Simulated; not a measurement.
Run report: Ge₂₄Si₃H₂₁N, geometry relaxation (part 1 of 6)

Ge₂₄Si₃H₂₁N (slab, 49 atoms in the cell), computed with DFT PBE+D3(BJ), scalar-relativistic, plane waves, PAW, no spin polarisation.

The structure derives from an entry of the Crystallography Open Database. The input holds or restrains some coordinates. Forces given for the steps count only the free coordinates. It belongs to a series of runs on one base structure; here: 1 TSA a cell, upright, over a top H site.

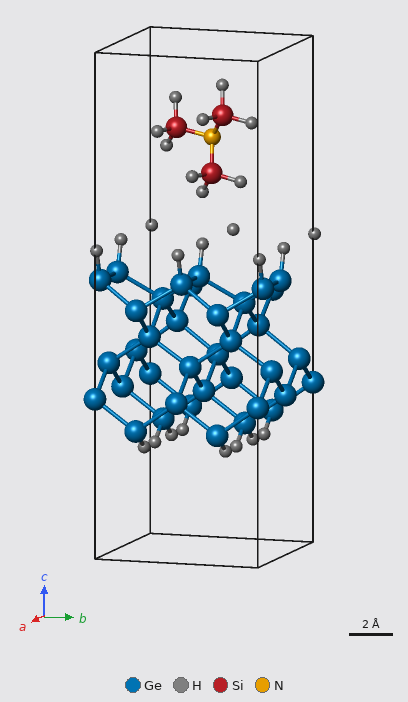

Fig. 1: The starting structure (ball-and-stick view of the cell of the calculation, with the vacuum cut short, seen slightly off an axis). An atom can appear more than once, as a periodic image.

## Summary

```csv
quantity,value
outcome,converged under the restraints of the input
electrons treated,374
free energy,−105708.0655 eV
"work function, top face",4.26 eV
"work function, bottom face",4.26 eV
Fermi energy,−0.472 eV
gap on the k-point mesh,0.94 eV
final volume,2121.93 Å³
work function (upper face),4.26 eV
"largest force (length of the vector) at the end, held atoms and coordinates included",0.514 eV/Å
hardware,"8 threads of Arm Neoverse N1, 24 GiB of memory available, shared host"
wall time,1.9 h (CPU time 15 h)
peak memory,9.6 GiB
```

## Notes

The program warns: the exchange-correlation potential is rough where the density is thin.

## The input
```yaml
crystal:
  lattice:
    - [8.0601468066, 0.0, 0.0]
    - [0.0, 8.0601468066, 0.0]
    - [0.0, 0.0, 32.6621764922]
  atoms:
    - { symbol: Ge, position: [0.5, 0.25, 0.2719765449] }
    - { symbol: Ge, position: [0.5, 0.75, 0.2719765449] }
    - { symbol: Ge, position: [0.0, 0.25, 0.2719765449] }
    - { symbol: Ge, position: [0.0, 0.75, 0.2719765449] }
    - { symbol: Ge, position: [0.5, 0.5, 0.3156002795] }
    - { symbol: Ge, position: [0.5, 0.0, 0.3156002795] }
    - { symbol: Ge, position: [0.0, 0.5, 0.3156002795] }
    - { symbol: Ge, position: [0.0, 0.0, 0.3156002795] }
    - { symbol: Ge, position: [0.75, 0.5, 0.359224014] }
    - { symbol: Ge, position: [0.75, 0.0, 0.359224014] }
    - { symbol: Ge, position: [0.25, 0.5, 0.359224014] }
    - { symbol: Ge, position: [0.25, 0.0, 0.359224014] }
    - { symbol: Ge, position: [0.75, 0.75, 0.4004771752] }
    - { symbol: Ge, position: [0.75, 0.25, 0.4004771752] }
    - { symbol: Ge, position: [0.25, 0.75, 0.4048834094] }
    - { symbol: Ge, position: [0.25, 0.25, 0.4048834094] }
    - { symbol: Ge, position: [-0.0103276277, 0.75, 0.446946439] }
    - { symbol: Ge, position: [-0.0103276277, 0.25, 0.446946439] }
    - { symbol: Ge, position: [0.5103276277, 0.75, 0.446946439] }
    - { symbol: Ge, position: [0.5103276277, 0.25, 0.446946439] }
    - { symbol: Ge, position: [0.9071269776, 0.0, 0.4853897202] }
    - { symbol: Ge, position: [0.9071269776, 0.5, 0.4853897202] }
    - { symbol: Ge, position: [0.5928730224, 0.0, 0.4853897202] }
    - { symbol: Ge, position: [0.5928730224, 0.5, 0.4853897202] }
    - { symbol: H, position: [0.3503496134, 0.25, 0.2427850301] }
    - { symbol: H, position: [0.3503496134, 0.75, 0.2427850301] }
    - { symbol: H, position: [0.8474963105, 0.25, 0.2437564552] }
    - { symbol: H, position: [0.8474963105, 0.75, 0.2437564552] }
    - { symbol: H, position: [0.6525036895, 0.25, 0.2437564552] }
    - { symbol: H, position: [0.6525036895, 0.75, 0.2437564552] }
    - { symbol: H, position: [0.1496503866, 0.25, 0.2427850301] }
    - { symbol: H, position: [0.1496503866, 0.75, 0.2427850301] }
    - { symbol: H, position: [0.9713773856, 0.0, 0.5302732831] }
    - { symbol: H, position: [0.9713773856, 0.5, 0.5302732831] }
    - { symbol: H, position: [0.5286226144, 0.0, 0.5302732831] }
    - { symbol: H, position: [0.5286226144, 0.5, 0.5302732831] }
    - { symbol: Si, position: [0.5344276797, 0.3422091331, 0.697861625] }
    - { symbol: "N", position: [0.5261679033, 0.5595389188, 0.68638964] }
    - { symbol: Si, position: [0.6229202971, 0.5893257859, 0.6375227189] }
    - { symbol: Si, position: [0.6500649099, 0.6651257616, 0.7237876376] }
    - { symbol: H, position: [0.438868682, 0.2493557895, 0.6670920895] }
    - { symbol: H, position: [0.7074331992, 0.2837248913, 0.6976748646] }
    - { symbol: H, position: [0.4613176095, 0.3120386998, 0.7384406721] }
    - { symbol: H, position: [0.5286226144, 0.5, 0.6058959227] }
    - { symbol: H, position: [0.6242542415, 0.7670749695, 0.6273396866] }
    - { symbol: H, position: [0.7944936894, 0.526853356, 0.638315685] }
    - { symbol: H, position: [0.8211972207, 0.6014133999, 0.7231844935] }
    - { symbol: H, position: [0.6517789315, 0.8439503662, 0.7148353867] }
    - { symbol: H, position: [0.578596232, 0.639558307, 0.7647402055] }
basis:
  ecutwfc: 420
kpoints:
  mp_grid: { grid: [3, 3, 1] }
hamiltonian:
  xc: pbe
  dispersion: d3bj
scf:
  occupations: { method: gaussian, width: 0.1 }
output:
  forces: true
  eigenvalues: true
  write_density: true
  write_potential: true
  elf: true
  volumetric_format: npy
relax:
  adjacent_minimum: "off"
  f_tol: 0.04
  max_steps: 100
  constraints: [{ sites: [0, 1, 2, 3, 4, 5, 6, 7, 8, 9, 10, 11] }]
efield:
  axis: 3
  dipole_correction: true
  ramp_width: 0.04
```

Run as:
```bash
dft run input.yaml --threads 8 --pin off --max-ram 20480MiB --backend cpu --events-out ev --progress --plain --runs-dir out
```

## Output
```
Engine: dft, aarch64-unknown-linux-gnu
Pseudopotentials: kind: paw
Pseudopotential: Ge, paw, valence charge 14, recommended cutoff 420 eV (normal), Ge.paw
Pseudopotential: H, paw, valence charge 1, recommended cutoff 420 eV (normal), H.paw
Pseudopotential: Si, paw, valence charge 4, recommended cutoff 420 eV (normal), Si.paw
Pseudopotential: N, paw, valence charge 5, recommended cutoff 420 eV (normal), N.paw
Functional definition: PBE
  parameter kappa = 0.804
  parameter beta = 0.06672455060314922
  exchange = pbe_x(kappa = kappa, mu = beta*pi^2/3)
  correlation = pbe_c(beta = beta)
Crystal: 49 atoms, lattice volume = 2121.930 Å³
Basis set: ecut = 420 eV, 41533 PW (Γ), exchange–correlation on 108×108×450 points (8 copies of the dense FFT grid, shifted against one another)
Bands: 236, of which v1, the nominal top of the filled ones, is band 187 counted from 1 (186 counted from 0)
Symmetry: 1 space group operations
Space group: P1 (ITA 1), of the structure as read, at distance tolerance 1.3e-4 Å
k-points: 5 of 9 (time reversal used)
Non-local potential: Ge, projectors of the file, l = 0: 2, l = 1: 2, l = 2: 3, l = 3: 1
Non-local potential: H, projectors of the file, l = 0: 2, l = 1: 1
Non-local potential: Si, projectors of the file, l = 0: 2, l = 1: 2, l = 2: 2
Non-local potential: N, projectors of the file, l = 0: 2, l = 1: 2, l = 2: 1
PAW form: soft (Blöchl's): semilocal exchange-correlation on the pseudo side does not see the compensation charge
PAW one-centre angular grid: Ge, 590 points (default); XC on 64 Gauss nodes
PAW one-centre angular grid: H, 110 points (default); XC on 64 Gauss nodes
PAW one-centre angular grid: Si, 110 points (default); XC on 64 Gauss nodes
PAW one-centre angular grid: N, 110 points (default); XC on 64 Gauss nodes
Initial density: superposition of atomic densities (neutral atoms: chi_scale 0, normalization atom), corrected by the library's trained network
Initial wavefunctions: pseudopotential atomic-orbital guess
Functional: x = pbe(κ = 0.804, μ = 0.2195149727645171), c = pbe(β = 0.06672455060314922)
SCF iter   1: F=—  HF=-105707.411776 eV  |F-HF|=—  |Δ(HF+E_count)|=         —  Δρ=1.54e-3  dr2=1.85e-1  ethr=1.77e-3  p=-0.107 e·Å  D=-9.10e-3 V/Å  ΔV_dip=0.30 eV  dr2_dipole=2.32e-2  V_vac-E_F(+/−)=4.64/4.35 eV  ⟨swp⟩=6.8  Hψ=4748  notcnv=0  defer=60
efield: sawtooth ramp at fractional position 0.9838 (placed from the atoms, in the widest stretch of the axis that holds none; the zero of the levels goes with the place), width 0.0400; the density the first Hamiltonian is built on has a dipole p = -0.107 e·Å; the dipole correction subtracts the counter field D = -9.10e-3 V/Å, which shifts the + side's vacuum level by +0.30 eV against the − side's; the planar-averaged density in the ramp window peaks in size at 1.5e-5 e/Å³
preconditioner: auto → Resta (q_TF=auto, 2.043 Å⁻¹)  ε∞=1.5  [insulator: Δε(μ)=0.949 eV  Ē_g=21.326 eV  σ=0.100 eV  W_gap=1.00  n_scr=304 (ndim 8)  ℏωp=15.6 eV  f_vac=0.613  D(μ)=0.00/eV (n_scr^D=0)  ε∞_Penn≈1.5  vacuum switching on, ρ_ref=3.3e-2 e/Å³]
SCF iter   2: F=—  HF=-105707.457164 eV  |F-HF|=—  |Δ(HF+E_count)|=   4.54e-2  Δρ=1.41e-3  dr2=5.61e-1  ethr=4.95e-5  p=0.157 e·Å  D=1.34e-2 V/Å  ΔV_dip=-0.44 eV  dr2_dipole=1.68e-1  V_vac-E_F(+/−)=4.15/4.59 eV  ⟨swp⟩=3.0  Hψ=2598  notcnv=0  defer=177
SCF iter   3: F=—  HF=-105707.415478 eV  |F-HF|=—  |Δ(HF+E_count)|=   4.17e-2  Δρ=7.59e-4  dr2=1.84e-1  ethr=4.95e-5  p=-0.124 e·Å  D=-1.06e-2 V/Å  ΔV_dip=0.35 eV  dr2_dipole=5.88e-2  V_vac-E_F(+/−)=4.50/4.15 eV  ⟨swp⟩=2.0  Hψ=1426  notcnv=0  defer=143
SCF iter   4: F=—  HF=-105707.398489 eV  |F-HF|=—  |Δ(HF+E_count)|=   1.70e-2  Δρ=3.15e-4  dr2=1.30e-2  ethr=4.91e-5  p=-0.039 e·Å  D=-3.31e-3 V/Å  ΔV_dip=0.11 eV  dr2_dipole=3.15e-3  V_vac-E_F(+/−)=4.39/4.28 eV  ⟨swp⟩=2.0  Hψ=1079  notcnv=0  defer=143
SCF iter   5: F=—  HF=-105707.399264 eV  |F-HF|=—  |Δ(HF+E_count)|=   7.75e-4  Δρ=1.45e-4  dr2=1.38e-3  ethr=3.46e-6  p=-0.017 e·Å  D=-1.49e-3 V/Å  ΔV_dip=0.05 eV  dr2_dipole=1.44e-4  V_vac-E_F(+/−)=4.32/4.27 eV  ⟨swp⟩=2.0  Hψ=1524  notcnv=0  defer=156
SCF iter   6: F=—  HF=-105707.399468 eV  |F-HF|=—  |Δ(HF+E_count)|=   2.04e-4  Δρ=6.23e-5  dr2=2.32e-4  ethr=3.70e-7  p=-0.012 e·Å  D=-1.02e-3 V/Å  ΔV_dip=0.03 eV  dr2_dipole=7.37e-9  V_vac-E_F(+/−)=4.31/4.28 eV  ⟨swp⟩=2.0  Hψ=1184  notcnv=0  defer=156
SCF iter   7: F=-105707.399520 eV  HF=-105707.399512 eV  |F-HF|=8.00e-6  |Δ(HF+E_count)|=   4.40e-5  Δρ=2.22e-5  dr2=9.19e-6  ethr=1.07e-8  p=-0.013 e·Å  D=-1.07e-3 V/Å  ΔV_dip=0.04 eV  dr2_dipole=8.63e-10  V_vac-E_F(+/−)=4.31/4.27 eV  ⟨swp⟩=22.0  Hψ=10868  notcnv=0
SCF 1 converged in 7 iterations: F = -105707.399520 eV  dr2 = 9.19e-6
  greatest PAW one-centre occupation: 0.998 electrons in one spin orbital (limit 2), on the Ge atom at site 1 (counted from 0), in its partial waves of l = 2
relax step   1: F+E_penalty+E_count = -105707.39952023 eV  Δ(F+E_penalty+E_count) = +0.000e0 eV  max|allowed force component| = 1.185e0 eV/Å  Δτ_max = 0.0000 Å  (7 SCF iters, dr2 threshold 4.00e-5 eV, accepted)
Initial density: handed on by an earlier stage of this run
Initial wavefunctions: those handed on with the density
iter 1 solved again at ethr=7.18e-5 eV; its pass at ethr=3.10e-3 eV (dr2=2.69e-1 eV) is discarded
SCF iter   1: F=—  HF=-105707.629060 eV  |F-HF|=—  |Δ(HF+E_count)|=         —  Δρ=4.37e-3  dr2=2.70e-1  ethr=7.18e-5  p=-0.013 e·Å  D=-1.07e-3 V/Å  ΔV_dip=0.04 eV  dr2_dipole=5.85e-5  V_vac-E_F(+/−)=4.30/4.27 eV  ⟨swp⟩=2.0  Hψ=3496  notcnv=0  defer=156
efield: sawtooth ramp at fractional position 0.9838 (handed on by an earlier solve), width 0.0400; the density the first Hamiltonian is built on has a dipole p = -0.013 e·Å; the dipole correction subtracts the counter field D = -1.07e-3 V/Å, which shifts the + side's vacuum level by +0.04 eV against the − side's; the planar-averaged density in the ramp window peaks in size at 2.8e-6 e/Å³
preconditioner: auto → Resta (q_TF=auto, 2.043 Å⁻¹)  ε∞=1.5  [insulator: Δε(μ)=0.907 eV  Ē_g=21.254 eV  σ=0.100 eV  W_gap=1.00  n_scr=304 (ndim 8)  ℏωp=15.6 eV  f_vac=0.610  D(μ)=0.00/eV (n_scr^D=0)  ε∞_Penn≈1.5  vacuum switching on, ρ_ref=3.3e-2 e/Å³]
SCF iter   2: F=—  HF=-105707.569136 eV  |F-HF|=—  |Δ(HF+E_count)|=   5.99e-2  Δρ=2.05e-3  dr2=5.25e-2  ethr=7.18e-5  p=0.008 e·Å  D=6.71e-4 V/Å  ΔV_dip=-0.02 eV  dr2_dipole=1.73e-4  V_vac-E_F(+/−)=4.23/4.25 eV  ⟨swp⟩=2.0  Hψ=1248  notcnv=0  defer=156
SCF iter   3: F=—  HF=-105707.569372 eV  |F-HF|=—  |Δ(HF+E_count)|=   2.36e-4  Δρ=8.32e-4  dr2=6.34e-2  ethr=1.40e-5  p=0.042 e·Å  D=3.55e-3 V/Å  ΔV_dip=-0.12 eV  dr2_dipole=1.57e-2  V_vac-E_F(+/−)=4.23/4.34 eV  ⟨swp⟩=3.0  Hψ=1331  notcnv=0  defer=156
SCF iter   4: F=—  HF=-105707.569111 eV  |F-HF|=—  |Δ(HF+E_count)|=   2.61e-4  Δρ=4.26e-4  dr2=7.38e-2  ethr=1.40e-5  p=-0.082 e·Å  D=-6.97e-3 V/Å  ΔV_dip=0.23 eV  dr2_dipole=2.41e-2  V_vac-E_F(+/−)=4.38/4.16 eV  ⟨swp⟩=2.0  Hψ=1683  notcnv=0  defer=146
SCF iter   5: F=—  HF=-105707.561578 eV  |F-HF|=—  |Δ(HF+E_count)|=   7.53e-3  Δρ=1.80e-4  dr2=9.70e-3  ethr=1.40e-5  p=-0.040 e·Å  D=-3.39e-3 V/Å  ΔV_dip=0.11 eV  dr2_dipole=3.19e-3  V_vac-E_F(+/−)=4.34/4.23 eV  ⟨swp⟩=2.0  Hψ=1158  notcnv=0  defer=146
SCF iter   6: F=—  HF=-105707.560517 eV  |F-HF|=—  |Δ(HF+E_count)|=   1.06e-3  Δρ=5.07e-5  dr2=6.19e-4  ethr=2.59e-6  p=-0.020 e·Å  D=-1.68e-3 V/Å  ΔV_dip=0.05 eV  dr2_dipole=1.87e-4  V_vac-E_F(+/−)=4.31/4.25 eV  ⟨swp⟩=1.6  Hψ=1198  notcnv=0  defer=152
SCF iter   7: F=-105707.560436 eV  HF=-105707.560457 eV  |F-HF|=2.02e-5  |Δ(HF+E_count)|=   5.99e-5  Δρ=1.78e-5  dr2=2.53e-5  ethr=2.35e-8  p=-0.014 e·Å  D=-1.23e-3 V/Å  ΔV_dip=0.04 eV  dr2_dipole=1.48e-6  V_vac-E_F(+/−)=4.30/4.26 eV  ⟨swp⟩=20.6  Hψ=10792  notcnv=0
SCF 2 converged in 7 iterations: F = -105707.560436 eV  dr2 = 2.53e-5
[... from here on the iterations of each SCF are left out, up to the last one ...]
relax step   2: F+E_penalty+E_count = -105707.56043649 eV  Δ(F+E_penalty+E_count) = -1.609e-1 eV  max|allowed force component| = 6.332e-1 eV/Å  Δτ_max = 0.1570 Å  (7 SCF iters, dr2 threshold 8.78e-5 eV, accepted)
[... from here on the SCF iterations and repeated set-up lines of each step are left out, up to the last step ...]
SCF 3 converged in 8 iterations: F = -105707.669393 eV  dr2 = 8.85e-7
relax step   3: F+E_penalty+E_count = -105707.66939258 eV  Δ(F+E_penalty+E_count) = -1.090e-1 eV  max|allowed force component| = 4.380e-1 eV/Å  Δτ_max = 0.1948 Å  (8 SCF iters, dr2 threshold 2.51e-5 eV, accepted)
SCF 4 converged in 7 iterations: F = -105707.739600 eV  dr2 = 1.04e-5
relax step   4: F+E_penalty+E_count = -105707.73959961 eV  Δ(F+E_penalty+E_count) = -7.021e-2 eV  max|allowed force component| = 1.637e-1 eV/Å  Δτ_max = 0.2000 Å  (7 SCF iters, dr2 threshold 5.47e-5 eV, accepted)
SCF 5 converged in 8 iterations: F = -105707.775607 eV  dr2 = 1.01e-6
relax step   5: F+E_penalty+E_count = -105707.77560726 eV  Δ(F+E_penalty+E_count) = -3.601e-2 eV  max|allowed force component| = 3.695e-2 eV/Å  Δτ_max = 0.2000 Å  (8 SCF iters, dr2 threshold 3.75e-6 eV, accepted)
SCF 6 converged in 5 iterations: F = -105707.775607 eV  dr2 = 4.92e-9
relax step   6: F+E_penalty+E_count = -105707.77560748 eV  Δ(F+E_penalty+E_count) = -2.147e-7 eV  max|allowed force component| = 3.731e-2 eV/Å  Δτ_max = 0.0000 Å  (5 SCF iters, accepted)
SCF 7 converged in 9 iterations: F = -105707.778773 eV  dr2 = 4.56e-8
relax step   7: F+E_penalty+E_count = -105707.77877300 eV  Δ(F+E_penalty+E_count) = -3.166e-3 eV  max|allowed force component| = 1.861e-1 eV/Å  Δτ_max = 0.1921 Å  (9 SCF iters, accepted)
SCF 8 converged in 7 iterations: F = -105707.789778 eV  dr2 = 2.44e-5
relax step   8: F+E_penalty+E_count = -105707.78977842 eV  Δ(F+E_penalty+E_count) = -1.101e-2 eV  max|allowed force component| = 1.790e-2 eV/Å  Δτ_max = 0.1243 Å  (7 SCF iters, dr2 threshold 3.46e-5 eV, accepted)
SCF 9 converged in 5 iterations: F = -105707.789803 eV  dr2 = 9.52e-9
relax step   9: F+E_penalty+E_count = -105707.78980294 eV  Δ(F+E_penalty+E_count) = -2.453e-5 eV  max|allowed force component| = 1.823e-2 eV/Å  Δτ_max = 0.0000 Å  (5 SCF iters, accepted)
SCF 10 converged in 11 iterations: F = -105707.799949 eV  dr2 = 1.59e-9
relax step  10: F+E_penalty+E_count = -105707.79994898 eV  Δ(F+E_penalty+E_count) = -1.015e-2 eV  max|allowed force component| = 9.383e-2 eV/Å  Δτ_max = 0.1956 Å  (11 SCF iters, accepted)
SCF 11 converged in 8 iterations: F = -105707.810697 eV  dr2 = 6.28e-7
relax step  11: F+E_penalty+E_count = -105707.81069668 eV  Δ(F+E_penalty+E_count) = -1.075e-2 eV  max|allowed force component| = 1.448e-1 eV/Å  Δτ_max = 0.1956 Å  (8 SCF iters, dr2 threshold 8.80e-6 eV, accepted)
SCF 12 converged in 7 iterations: F = -105707.820914 eV  dr2 = 1.29e-5
relax step  12: F+E_penalty+E_count = -105707.82091360 eV  Δ(F+E_penalty+E_count) = -1.022e-2 eV  max|allowed force component| = 1.564e-1 eV/Å  Δτ_max = 0.1904 Å  (7 SCF iters, dr2 threshold 2.10e-5 eV, accepted)
SCF 13 converged in 7 iterations: F = -105707.828103 eV  dr2 = 1.02e-5
relax step  13: F+E_penalty+E_count = -105707.82810326 eV  Δ(F+E_penalty+E_count) = -7.190e-3 eV  max|allowed force component| = 1.563e-1 eV/Å  Δτ_max = 0.1945 Å  (7 SCF iters, dr2 threshold 2.44e-5 eV, accepted)
SCF 14 converged in 7 iterations: F = -105707.834849 eV  dr2 = 1.28e-5
relax step  14: F+E_penalty+E_count = -105707.83484921 eV  Δ(F+E_penalty+E_count) = -6.746e-3 eV  max|allowed force component| = 1.571e-1 eV/Å  Δτ_max = 0.1519 Å  (7 SCF iters, dr2 threshold 2.44e-5 eV, accepted)
SCF 15 converged in 7 iterations: F = -105707.843688 eV  dr2 = 1.35e-5
relax step  15: F+E_penalty+E_count = -105707.84368770 eV  Δ(F+E_penalty+E_count) = -8.838e-3 eV  max|allowed force component| = 1.683e-1 eV/Å  Δτ_max = 0.1949 Å  (7 SCF iters, dr2 threshold 2.47e-5 eV, accepted)
SCF 16 converged in 7 iterations: F = -105707.852497 eV  dr2 = 9.39e-6
relax step  16: F+E_penalty+E_count = -105707.85249703 eV  Δ(F+E_penalty+E_count) = -8.809e-3 eV  max|allowed force component| = 1.659e-1 eV/Å  Δτ_max = 0.1948 Å  (7 SCF iters, dr2 threshold 2.83e-5 eV, accepted)
SCF 17 converged in 7 iterations: F = -105707.860955 eV  dr2 = 1.28e-5
relax step  17: F+E_penalty+E_count = -105707.86095476 eV  Δ(F+E_penalty+E_count) = -8.458e-3 eV  max|allowed force component| = 1.593e-1 eV/Å  Δτ_max = 0.1952 Å  (7 SCF iters, dr2 threshold 2.68e-5 eV, accepted)
SCF 18 converged in 7 iterations: F = -105707.867628 eV  dr2 = 1.10e-5
relax step  18: F+E_penalty+E_count = -105707.86762807 eV  Δ(F+E_penalty+E_count) = -6.673e-3 eV  max|allowed force component| = 1.597e-1 eV/Å  Δτ_max = 0.1943 Å  (7 SCF iters, dr2 threshold 2.34e-5 eV, accepted)
SCF 19 converged in 7 iterations: F = -105707.872850 eV  dr2 = 5.94e-6
relax step  19: F+E_penalty+E_count = -105707.87284955 eV  Δ(F+E_penalty+E_count) = -5.221e-3 eV  max|allowed force component| = 1.921e-1 eV/Å  Δτ_max = 0.1323 Å  (7 SCF iters, dr2 threshold 2.35e-5 eV, accepted)
SCF 20 converged in 7 iterations: F = -105707.878008 eV  dr2 = 6.60e-6
relax step  20: F+E_penalty+E_count = -105707.87800760 eV  Δ(F+E_penalty+E_count) = -5.158e-3 eV  max|allowed force component| = 2.003e-1 eV/Å  Δτ_max = 0.1317 Å  (7 SCF iters, dr2 threshold 3.69e-5 eV, accepted)
SCF 21 converged in 7 iterations: F = -105707.881626 eV  dr2 = 1.38e-5
relax step  21: F+E_penalty+E_count = -105707.88162634 eV  Δ(F+E_penalty+E_count) = -3.619e-3 eV  max|allowed force component| = 1.216e-1 eV/Å  Δτ_max = 0.1283 Å  (7 SCF iters, dr2 threshold 4.01e-5 eV, accepted)
SCF 22 converged in 8 iterations: F = -105707.883993 eV  dr2 = 7.22e-7
relax step  22: F+E_penalty+E_count = -105707.88399310 eV  Δ(F+E_penalty+E_count) = -2.367e-3 eV  max|allowed force component| = 5.503e-2 eV/Å  Δτ_max = 0.1434 Å  (8 SCF iters, dr2 threshold 5.45e-6 eV, accepted)
SCF 23 converged in 10 iterations: F = -105707.884895 eV  dr2 = 1.33e-9
relax step  23: F+E_penalty+E_count = -105707.88489514 eV  Δ(F+E_penalty+E_count) = -9.020e-4 eV  max|allowed force component| = 4.451e-2 eV/Å  Δτ_max = 0.0713 Å  (10 SCF iters, accepted)
SCF 24 converged in 9 iterations: F = -105707.886440 eV  dr2 = 2.57e-8
relax step  24: F+E_penalty+E_count = -105707.88644035 eV  Δ(F+E_penalty+E_count) = -1.545e-3 eV  max|allowed force component| = 8.373e-2 eV/Å  Δτ_max = 0.1799 Å  (9 SCF iters, accepted)
SCF 25 converged in 8 iterations: F = -105707.888740 eV  dr2 = 5.37e-7
```
